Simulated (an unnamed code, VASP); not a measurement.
**Cross-check of HfO2 between VASP and the unnamed code**

Wanted: the spread between two codes on one cell, functional and k mesh.

Calculated with the unnamed code; plane waves, with VASP 6.6.1 beside it; single point at PBEsol.

### Step 1. The structure

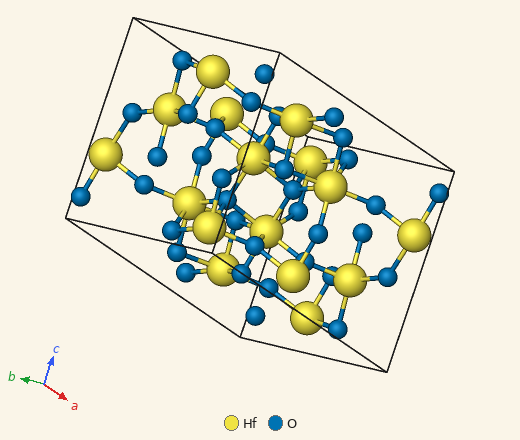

The cell as given, from a free direction (hafnium yellow, oxygen blue). Bonds to atoms that aren't drawn are left out. Some periodic images of atoms are drawn too.

The cell holds 48 atoms: 16 Hf and 32 O. Its edges and angles: a = 9.258 Å, b = 8.249 Å, c = 9.258 Å, α = 110.8°, β = 113.9°, γ = 108.2°. It derives from HfO2.

### Step 2. VASP: single point, PBEsol

With cell and atoms fixed, the geometry can't cause a difference; cores, projectors, grids and the points listed under the comparison can.

Lines of VASP's logs that name or quote its potential files are left out.

INCAR

```
SYSTEM = HfO2
PREC = Normal
ENCUT = 400
EDIFF = 1E-05
NELM = 120
ISMEAR = 0
SIGMA = 0.05
LREAL = Auto
ALGO = Fast
GGA = PS
NBANDS = 168
LASPH = .TRUE.
LORBIT = 11
LWAVE = .FALSE.
LCHARG = .FALSE.
KPAR = 4
NCORE = 2
```

POSCAR

```
HfO2
1.0
   -5.8480060744      5.0519912484      5.0973702803
    4.1261606382     -5.0519912484      5.0499820617
    5.8480060744      5.0519912484     -5.0973702803
Hf O
16 32
Direct
    0.5818768185      0.4923264218      0.3670382720
    0.0818768184      0.9923264218      0.3670382720
    0.0818768185      0.4923264218      0.8670382720
    0.5818768184      0.9923264218      0.8670382720
    0.8747118502      0.7576735782      0.8395503967
    0.3747118502      0.2576735782      0.8395503967
    0.3747118502      0.7576735782      0.3395503967
    0.8747118502      0.2576735782      0.3395503967
    0.4181231816      0.5076735782      0.6329617281
    0.9181231816      0.0076735782      0.6329617281
    0.9181231816      0.5076735782      0.1329617280
    0.4181231815      0.0076735782      0.1329617281
    0.1252881498      0.2423264218      0.1604496034
    0.6252881498      0.7423264218      0.1604496034
    0.6252881498      0.2423264218      0.6604496034
    0.1252881499      0.7423264218      0.6604496034
    0.5048688138      0.4563200201      0.1176422928
    0.0048688139      0.9563200201      0.1176422929
    0.0048688139      0.4563200201      0.6176422929
    0.5048688138      0.9563200201      0.6176422929
    0.6613222728      0.7936799799      0.7985487938
    0.1613222728      0.2936799799      0.7985487937
    0.1613222728      0.7936799799      0.2985487938
    0.6613222728      0.2936799799      0.2985487938
    0.4951311862      0.5436799799      0.8823577071
    0.9951311861      0.0436799799      0.8823577071
    0.9951311862      0.5436799799      0.3823577071
    0.4951311861      0.0436799799      0.3823577072
    0.3386777273      0.2063200201      0.2014512063
    0.8386777272      0.7063200201      0.2014512063
    0.8386777273      0.2063200201      0.7014512062
    0.3386777272      0.7063200201      0.7014512062
    0.8616918761      0.7143103303      0.5947293404
    0.3616918761      0.2143103304      0.5947293404
    0.3616918761      0.7143103303      0.0947293404
    0.8616918761      0.2143103304      0.0947293404
    0.3804190100      0.5356896697      0.3973815458
    0.8804190100      0.0356896696      0.3973815458
    0.8804190100      0.5356896697      0.8973815458
    0.3804190100      0.0356896697      0.8973815458
    0.1383081239      0.2856896697      0.4052706597
    0.6383081239      0.7856896696      0.4052706597
    0.6383081239      0.2856896697      0.9052706596
    0.1383081239      0.7856896697      0.9052706596
    0.6195809900      0.4643103304      0.6026184542
    0.1195809900      0.9643103304      0.6026184543
    0.1195809900      0.4643103304      0.1026184543
    0.6195809900      0.9643103304      0.1026184543
```

KPOINTS

```
Automatic mesh
0
Gamma
2 2 2
0 0 0
```

Potentials, in the order of the species: Hf and O (PBE family, release 64).

Command:

```bash
$ mpirun -np 8 vasp_std
```

Numbers of over 12 decimals in the logs are rounded to 6 here.

What it wrote:

```text
[banner, memory and clock lines left out]
running    8 mpi-ranks, on    1 nodes
[...]
|                                                                             |
|               ----> ADVICE to this user running VASP <----                  |
|                                                                             |
|     You enforced a specific xc type in the INCAR file but a different       |
|     [... a line on the potential file left out ...]
|     I HOPE YOU KNOW WHAT YOU ARE DOING!                                     |
|                                                                             |

 LDA part: xc-table for (Slater+PW92), standard interpolation
 POSCAR, INCAR and KPOINTS ok, starting setup
[...]
entering main loop
       N       E                     dE             d eps       ncg     rms          rms(c)
DAV:   1     0.123418469205E+04    0.12342E+04   -0.11605E+05  2016   0.117E+03
DAV:   2    -0.481825915792E+03   -0.17160E+04   -0.16578E+04  2480   0.291E+02
DAV:   3    -0.584434333601E+03   -0.10261E+03   -0.10193E+03  2472   0.762E+01
DAV:   4    -0.585999481206E+03   -0.15651E+01   -0.15606E+01  2496   0.968E+00
[...]
RMM:  14    -0.509215686802E+03    0.65314E-05   -0.58904E-04  2521   0.456E-02    0.313E-02
RMM:  15    -0.509215699524E+03   -0.12721E-04   -0.15975E-04  2558   0.212E-02    0.230E-02
RMM:  16    -0.509215698934E+03    0.58927E-06   -0.86254E-05  2374   0.180E-02
   1 F= -.50921570E+03 E0= -.50921570E+03  d E =-.727661E-16
```

OUTCAR, selected parts (step 2):

```text
  Total       41.1189403     40.9257246     38.4845391      0.0000000      0.0000000      4.3176673
  in kB      128.9468705    128.3409560    120.6855244      0.0000000      0.0000000     13.5399814
  external PRESSURE =     125.9911170 kB  Pullay stress =       0.0000000 kB

 POSITION                                       TOTAL-FORCE (eV/Angst)
 -----------------------------------------------------------------------------------
      0.77504      2.30668      3.58135         0.422155      0.158730      0.209137
      5.76212     -2.74531      3.55766         0.422155      0.158730      0.209137
      6.62305      2.30668     -1.51602         0.422155      0.158730      0.209137
      5.76212      2.30668      3.55766         0.422155      0.158730      0.209137
      2.92066      4.83268      4.00547        -0.422155      0.158730     -0.209137
      3.78158      4.83268     -1.06821        -0.422155      0.158730     -0.209137
      2.92066     -0.21931      4.00547        -0.422155      0.158730     -0.209137
     -2.06642      4.83268      4.02916        -0.422155      0.158730     -0.209137
      3.35112      2.74531      1.46863        -0.422155     -0.158730     -0.209137
     -1.63596      7.79730      1.49232        -0.422155     -0.158730     -0.209137
     -2.49689      2.74531      6.56600        -0.422155     -0.158730     -0.209137
     -1.63596      2.74531      1.49232        -0.422155     -0.158730     -0.209137
      1.20550      0.21931      1.04451         0.422155     -0.158730      0.209137
      0.34458      0.21931      6.11819         0.422155     -0.158730      0.209137
[...]
-----------------------------------------------------------------------------------
    total drift:                               -0.000005     -0.000002     -0.000000

  FREE ENERGIE OF THE ION-ELECTRON SYSTEM (eV)
  ---------------------------------------------------
  free  energy   TOTEN  =      -509.2156989345 eV

  energy  without entropy=     -509.2156989345  energy(sigma->0) =     -509.21569893

[... 1 further part left out ...]
```

The run ends at a pressure of 12.60 GPa, with forces up to 0.50 eV/Å.

(Part 1 of 2 ends here.)

[Lines on the potential files, build, host, timing and source positions are cut from VASP's logs without a mark.]

[Logs are printed without paths, hosts, clocks, repeated set-up lines and the standing remarks that a program may print on its own settings, such as how far it seeks lower states.]

[Hosts, paths, dates, database ids (printed as entryN), source tags and the programs' standing remarks are cut or masked in the printed files.]
